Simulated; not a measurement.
Single-point calculation of As

- system: As (slab, 4 atoms in the cell)
- method: DFT PBE, spin-orbit coupling, plane waves, PAW; levels and slopes on a dense k mesh at the converged density

The structure derives from an entry of the Crystallography Open Database. Figures and captions count atoms from 1; the log counts them from 0 in places.

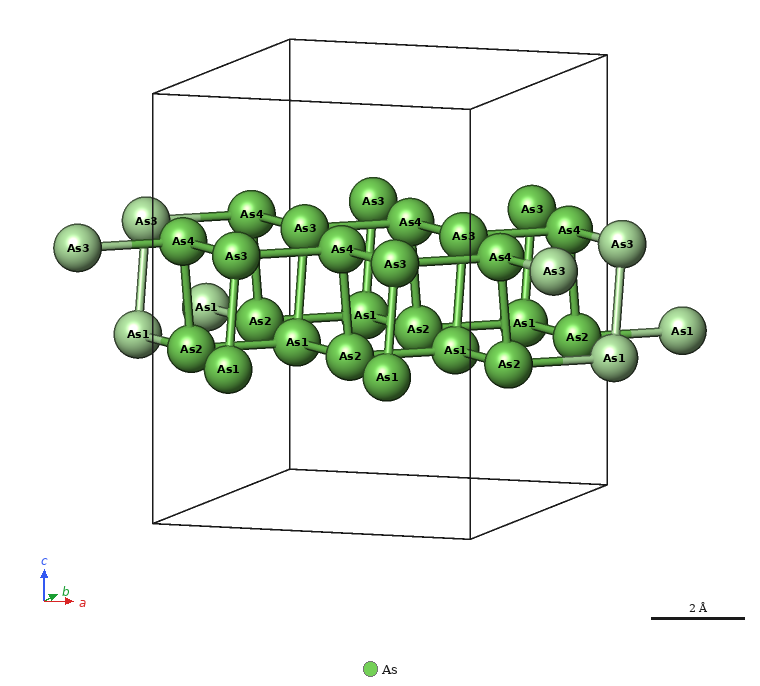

Figure 1. The input geometry (ball-and-stick view of the 2 × 2 repeat of the cell, with the vacuum cut short, seen slightly off an axis; neighbours outside the cell are drawn fainter; atoms are numbered from 1 in the order of the input). Near neighbours in the crystal (not all of them lie inside the picture): As has 3 As at 2.48 to 2.49 Å.

## Input
```yaml
crystal:
  lattice:
    - [3.65, 0.0, 0.0]
    - [0.0, 4.47, 0.0]
    - [0.0, 0.0, 15.42]
  atoms:
    - { symbol: As, position: [0.5, 0.94, 0.42153048] }
    - { symbol: As, position: [0.0, 0.56, 0.42153048] }
    - { symbol: As, position: [0.5, 0.06, 0.57846952] }
    - { symbol: As, position: [0.0, 0.44, 0.57846952] }
basis:
  ecutwfc: 420
kpoints:
  mp_grid: { grid: [18, 16, 1] }
hamiltonian:
  xc: pbe
scf:
  occupations: { method: gaussian, width: 0.05 }
output:
  forces: true
  eigenvalues: true
  eigenstates:
    nscf_kmesh: { grid: [20, 16, 1] }
    top_band: c12
    de_dk: true
    localisation: false
checkpoint:
  write: ck
  compress: false
  write_wavefunctions: false
  write_every: 100000
magnetization:
  noncollinear: true
  spin_orbit: true
```

Command:
```bash
dft run input.yaml --threads 1 --pin off --max-ram 3072MiB --backend cpu --events-out ev --progress --plain --runs-dir out
```

## Output
```
Engine: dft, aarch64-unknown-linux-gnu
Pseudopotentials: kind: paw_fr
Pseudopotential: As, paw_fr, valence charge 15, recommended cutoff 420 eV (normal), As.paw#standard-fr
Functional definition: PBE
  parameter kappa = 0.804
  parameter beta = 0.06672455060314922
  exchange = pbe_x(kappa = kappa, mu = beta*pi^2/3)
  correlation = pbe_c(beta = beta)
non-collinear run that drives no moment, with spin-orbit: no starting moment large enough to seed its density (crystal.atoms[].spin), no starting occupations that ask for one, no magnetisation constraint and no magnetic field, so the semilocal B_xc is pinned to zero
Crystal: 4 atoms, lattice volume = 251.585 Å³
Basis set: ecut = 420 eV, 4953 PW (Γ), exchange–correlation on 50×60×216 points (8 copies of the dense FFT grid, shifted against one another)
Bands: 72, of which v1, the nominal top of the filled ones, is band 60 counted from 1 (59 counted from 0)
Symmetry: 8 space group operations + 8 with time reversal
Magnetic group: BNS 53.322 (UNI 420), of the structure as read, at distance tolerance 6.3e-5 Å
k-points: 90 of 288
Projection manifold: j_resolved (fully-relativistic pseudo-atomic orbitals)
Non-local potential: As, projectors of the file, l = 0: 2, l = 1: 4, l = 2: 6, l = 3: 2
PAW form: soft (Blöchl's): semilocal exchange-correlation on the pseudo side does not see the compensation charge
PAW one-centre angular grid: As, 590 points (default); XC on 64 Gauss nodes
Initial density: superposition of atomic densities (neutral atoms: chi_scale 0, normalization atom)
Initial wavefunctions: pseudopotential atomic-orbital guess
Functional: x = pbe(κ = 0.804, μ = 0.2195149727645171), c = pbe(β = 0.06672455060314922)
iter 1 solved again at ethr=9.26e-4 eV; its pass at ethr=3.10e-3 eV (dr2=5.56e-1 eV) is discarded
SCF iter   1: F=—  HF=-19424.924708 eV  |F-HF|=—  |Δ(HF+E_count)|=         —  Δρ=1.64e-2  dr2=5.60e-1  dr2_m=0.00e0 (ungated)  ethr=9.26e-4  |M|=0.00e0 ∫|m|=0.00e0 μB  |m|>n=0.0e0 m-floor=0.0e0 τ_xc=0.0e0  β_m=0.30  ⟨swp⟩=1.6  Hψ=19447  notcnv=0
preconditioner: auto → Resta (q_TF=auto, 2.149 Å⁻¹)  ε∞=2.3  [insulator: Δε(μ)=0.366 eV  Ē_g=9.077 eV  σ=0.050 eV  W_gap=1.00  n_scr=38 (ndim 8)  ℏωp=10.5 eV  f_vac=0.594  D(μ)=0.00/eV (n_scr^D=0)  ε∞_Penn≈2.3  vacuum switching on, ρ_ref=6.0e-3 e/Å³]
spin=Noncollinear: Resta preconditioning applied to the charge; magnetization (m_x, m_y, m_z) channels mix plain (no charge-response kernel on spin).
SCF iter   2: F=—  HF=-19424.881087 eV  |F-HF|=—  |Δ(HF+E_count)|=   4.36e-2  Δρ=1.20e-2  dr2=2.99e-1  dr2_m=0.00e0 (ungated)  ethr=9.26e-4  |M|=0.00e0 ∫|m|=0.00e0 μB  |m|>n=0.0e0 m-floor=0.0e0 τ_xc=0.0e0  β_m=0.65  ⟨swp⟩=1.7  Hψ=3469  notcnv=0  defer=6
SCF iter   3: F=—  HF=-19424.838178 eV  |F-HF|=—  |Δ(HF+E_count)|=   4.29e-2  Δρ=8.28e-4  dr2=1.45e-3  dr2_m=0.00e0 (ungated)  ethr=4.98e-4  |M|=0.00e0 ∫|m|=0.00e0 μB  |m|>n=0.0e0 m-floor=0.0e0 τ_xc=0.0e0  β_m=0.65  ⟨swp⟩=3.4  Hψ=5226  notcnv=0  defer=64
SCF iter   4: F=—  HF=-19424.839312 eV  |F-HF|=—  |Δ(HF+E_count)|=   1.13e-3  Δρ=4.64e-4  dr2=4.17e-4  dr2_m=0.00e0 (ungated)  ethr=2.42e-6  |M|=0.00e0 ∫|m|=0.00e0 μB  |m|>n=0.0e0 m-floor=0.0e0 τ_xc=0.0e0  β_m=0.79  ⟨swp⟩=2.2  Hψ=6049  notcnv=0  defer=92
SCF iter   5: F=—  HF=-19424.839573 eV  |F-HF|=—  |Δ(HF+E_count)|=   2.60e-4  Δρ=1.26e-4  dr2=6.72e-5  dr2_m=0.00e0 (ungated)  ethr=6.95e-7  |M|=0.00e0 ∫|m|=0.00e0 μB  |m|>n=0.0e0 m-floor=0.0e0 τ_xc=0.0e0  β_m=0.75  ⟨swp⟩=3.0  Hψ=5902  notcnv=0  defer=92
SCF iter   6: F=—  HF=-19424.839585 eV  |F-HF|=—  |Δ(HF+E_count)|=   1.26e-5  Δρ=2.66e-5  dr2=3.33e-6  dr2_m=0.00e0 (ungated)  ethr=1.12e-7  |M|=0.00e0 ∫|m|=0.00e0 μB  |m|>n=0.0e0 m-floor=0.0e0 τ_xc=0.0e0  β_m=0.82  ⟨swp⟩=2.8  Hψ=5446  notcnv=0  defer=92
SCF iter   7: F=—  HF=-19424.839570 eV  |F-HF|=—  |Δ(HF+E_count)|=   1.49e-5  Δρ=8.34e-6  dr2=1.83e-7  dr2_m=0.00e0 (ungated)  ethr=5.56e-9  |M|=0.00e0 ∫|m|=0.00e0 μB  |m|>n=0.0e0 m-floor=0.0e0 τ_xc=0.0e0  β_m=0.91  ⟨swp⟩=2.1  Hψ=4309  notcnv=0  defer=92
SCF iter   8: F=—  HF=-19424.839570 eV  |F-HF|=—  |Δ(HF+E_count)|=   9.65e-8  Δρ=1.78e-6  dr2=8.86e-9  dr2_m=0.00e0 (ungated)  ethr=3.04e-10  |M|=0.00e0 ∫|m|=0.00e0 μB  |m|>n=0.0e0 m-floor=0.0e0 τ_xc=0.0e0  β_m=0.86  ⟨swp⟩=2.0  Hψ=4081  notcnv=0  defer=92
SCF iter   9: F=—  HF=-19424.839570 eV  |F-HF|=—  |Δ(HF+E_count)|=   1.66e-9  Δρ=3.38e-7  dr2=2.88e-10  dr2_m=0.00e0 (ungated)  ethr=1.48e-11  |M|=0.00e0 ∫|m|=0.00e0 μB  |m|>n=0.0e0 m-floor=0.0e0 τ_xc=0.0e0  β_m=0.93  ⟨swp⟩=2.0  Hψ=3990  notcnv=0  defer=92
SCF iter  10: F=-19424.839570 eV  HF=-19424.839570 eV  |F-HF|=7.28e-12  |Δ(HF+E_count)|=  2.62e-10  Δρ=7.52e-8  dr2=6.72e-12  dr2_m=0.00e0 (ungated)  ethr=1.00e-12  |M|=0.00e0 ∫|m|=0.00e0 μB  |m|>n=0.0e0 m-floor=0.0e0 τ_xc=0.0e0  ⟨swp⟩=8.0  Hψ=16141  notcnv=0
SCF 1 converged in 10 iterations: F = -19424.839570 eV  dr2 = 6.72e-12
  greatest PAW one-centre occupation: 0.999 electrons in one spin orbital (limit 2), on the As atom at site 3 (counted from 0), in its partial waves of l = 2
```

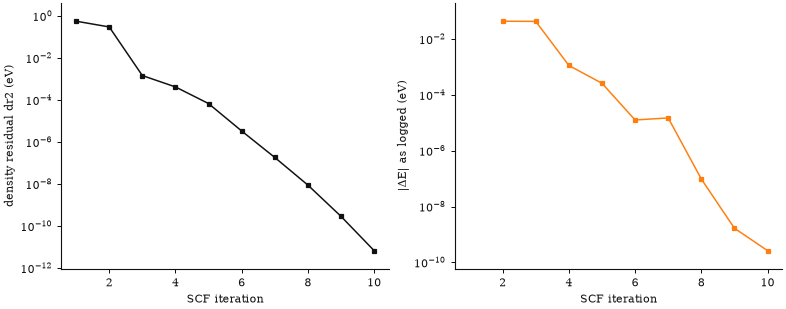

Figure 2. Convergence of the self-consistent field: density residual dr2 and size of the energy change against the SCF iteration. The residual falls at every step.

```
NSCF: frozen V_eff on 99 k-points
SCF converged after 10 iterations
Magnetization: |M| = 0.0000 μB,  M = (+0.0000, +0.0000, +0.0000) μB
Absolute magnetization: 0.0000 μB (∫|m|)
  site 0: m = (+0.0000, +0.0000, +0.0000) μB, |m| = 0.0000 μB  (R = 1.02 Å)
  site 1: m = (+0.0000, +0.0000, +0.0000) μB, |m| = 0.0000 μB  (R = 1.02 Å)
  site 2: m = (+0.0000, +0.0000, +0.0000) μB, |m| = 0.0000 μB  (R = 1.02 Å)
  site 3: m = (+0.0000, +0.0000, +0.0000) μB, |m| = 0.0000 μB  (R = 1.02 Å)
Free energy (F): -19424.839570 eV
Harris-Foulkes:  -19424.839570 eV  (|F-HF|=7.28e-12)
Internal energy: -19424.839537 eV  (E = F + TS)
E sigma→0 (E₀):  -19424.839554 eV
Entropy (-TS):   -0.000033 eV (-0.008 meV/atom)
Fermi energy:    1.034060 eV
--- Per-component energies (eV) ---
  E_band       = -1507.328034
  E_kinetic    = 410.153500
  E_local      = -32674.879463  (includes V_loc(G=0)·N_el)
  E_nonlocal   = -2681.486221
  E_hartree    = 16412.174044
  E_xc         = -316.364443
  E_vxc        = -315.928236  (∫ρ·V_xc dr)
  E_paw        = -7340.212115  (= ΣΔE_a)
  E_vpaw       = 930.464375  (= ΣTr[D̂ρ^β])
  E_aug_tail   = 0.000028  (compensation charges beyond the density's cutoff)
  E_ewald      = 6765.775133
  E_smearing   = -0.000033  (= −TS)
  E_closure    = 0.000000  (closes the sum)
  Σ components = -19424.839570   (vs F -19424.839570, Δ=0.00e0)
--- Forces (eV/Å), atoms counted from 1 ---
  atom   1  As     0.00000000    -0.03131715    -0.01259770
  atom   2  As    -0.00000000     0.03131715    -0.01259770
  atom   3  As    -0.00000000     0.03131715     0.01259770
  atom   4  As     0.00000000    -0.03131715     0.01259770
  max |Σ_I F_I| component: 3.47e-18 eV/Å
--- Band table (eV; the first three rows and the last of 90) ---
  k-point 0: bands = ["-35.5232", "-35.5232", "-35.5198", "-35.5198", "-35.5057", "-35.5057", "-35.4939", "-35.4939", "-35.4654", "-35.4654", "-35.4565", "-35.4565", "-35.4524", "-35.4524", "-35.4490", "-35.4490", "-34.8193", "-34.8193", "-34.8165", "-34.8165", "-34.7786", "-34.7786", "-34.7696", "-34.7696", "-34.7637", "-34.7637", "-34.7592", "-34.7592", "-34.7488", "-34.7488", "-34.7278", "-34.7278", "-34.7184", "-34.7184", "-34.7059", "-34.7059", "-34.6998", "-34.6998", "-34.6943", "-34.6943", "-13.6955", "-13.6955", "-11.4739", "-11.4739", "-8.4056", "-8.4056", "-5.3596", "-5.3596", "-4.2333", "-4.2333", "-3.4407", "-3.4407", "-2.2869", "-2.2869", "-1.3725", "-1.3725", "-0.6380", "-0.6380", "0.5852", "0.5852", "1.1050", "1.1050", "2.8129", "2.8129", "3.4516", "3.4516", "4.1401", "4.1401", "4.4383", "4.4383", "5.1303", "5.1303"]
  k-point 1: bands = ["-35.5232", "-35.5232", "-35.5198", "-35.5198", "-35.5056", "-35.5056", "-35.4940", "-35.4940", "-35.4653", "-35.4653", "-35.4566", "-35.4566", "-35.4523", "-35.4523", "-35.4490", "-35.4490", "-34.8192", "-34.8192", "-34.8164", "-34.8164", "-34.7786", "-34.7786", "-34.7697", "-34.7697", "-34.7637", "-34.7637", "-34.7597", "-34.7597", "-34.7482", "-34.7482", "-34.7275", "-34.7275", "-34.7187", "-34.7187", "-34.7061", "-34.7061", "-34.6999", "-34.6999", "-34.6944", "-34.6944", "-13.6734", "-13.6734", "-11.4761", "-11.4761", "-8.4585", "-8.4585", "-5.5209", "-5.5209", "-4.1411", "-4.1411", "-3.3446", "-3.3446", "-2.2640", "-2.2640", "-1.2642", "-1.2642", "-0.6305", "-0.6305", "0.4279", "0.4279", "1.2266", "1.2266", "2.8451", "2.8451", "3.3800", "3.3800", "4.0611", "4.0611", "4.4670", "4.4670", "5.1718", "5.1718"]
  k-point 2: bands = ["-35.5229", "-35.5229", "-35.5197", "-35.5197", "-35.5053", "-35.5053", "-35.4944", "-35.4944", "-35.4651", "-35.4651", "-35.4570", "-35.4570", "-35.4521", "-35.4521", "-35.4491", "-35.4491", "-34.8189", "-34.8189", "-34.8162", "-34.8162", "-34.7784", "-34.7784", "-34.7699", "-34.7699", "-34.7637", "-34.7637", "-34.7609", "-34.7609", "-34.7467", "-34.7467", "-34.7269", "-34.7269", "-34.7195", "-34.7195", "-34.7066", "-34.7066", "-34.6999", "-34.6999", "-34.6946", "-34.6946", "-13.6074", "-13.6074", "-11.4875", "-11.4875", "-8.5942", "-8.5942", "-5.8937", "-5.8937", "-3.9510", "-3.9510", "-3.0760", "-3.0760", "-2.1956", "-2.1956", "-0.9751", "-0.9751", "-0.6025", "-0.6025", "0.1142", "0.1142", "1.4425", "1.4425", "2.9360", "2.9360", "3.1678", "3.1678", "3.8533", "3.8533", "4.5529", "4.5529", "5.2912", "5.2912"]
  k-point 89: bands = ["-35.5221", "-35.5221", "-35.5115", "-35.5115", "-35.4999", "-35.4999", "-35.4982", "-35.4982", "-35.4729", "-35.4729", "-35.4570", "-35.4570", "-35.4492", "-35.4492", "-35.4432", "-35.4432", "-34.8023", "-34.8023", "-34.7999", "-34.7999", "-34.7989", "-34.7989", "-34.7891", "-34.7891", "-34.7559", "-34.7559", "-34.7493", "-34.7493", "-34.7492", "-34.7492", "-34.7355", "-34.7355", "-34.7123", "-34.7123", "-34.7105", "-34.7105", "-34.7033", "-34.7033", "-34.7006", "-34.7006", "-11.0320", "-11.0320", "-11.0199", "-11.0199", "-8.9086", "-8.9086", "-8.8970", "-8.8970", "-4.5236", "-4.5236", "-4.4880", "-4.4880", "-3.5804", "-3.5804", "-3.4796", "-3.4796", "-1.1314", "-1.1314", "-1.0297", "-1.0297", "3.1919", "3.1919", "3.2474", "3.2474", "5.5043", "5.5043", "5.5338", "5.5338", "6.0593", "6.0593", "6.1078", "6.1078"]
```

## Key numbers

| quantity | value |
| --- | --- |
| outcome | converged |
| electrons treated | 60 |
| free energy | −19424.8396 eV |
| Fermi energy | 1.034 eV |
| net moment of the cell | 0.00 μB |
| integrated absolute moment | 0.00 μB |
| largest force (length of the vector) | 0.034 eV/Å |
| hardware | 1 thread of Arm Neoverse V2, 24 GiB of memory available, shared host |
| wall time | 14 min |
| peak memory | 2.1 GiB |
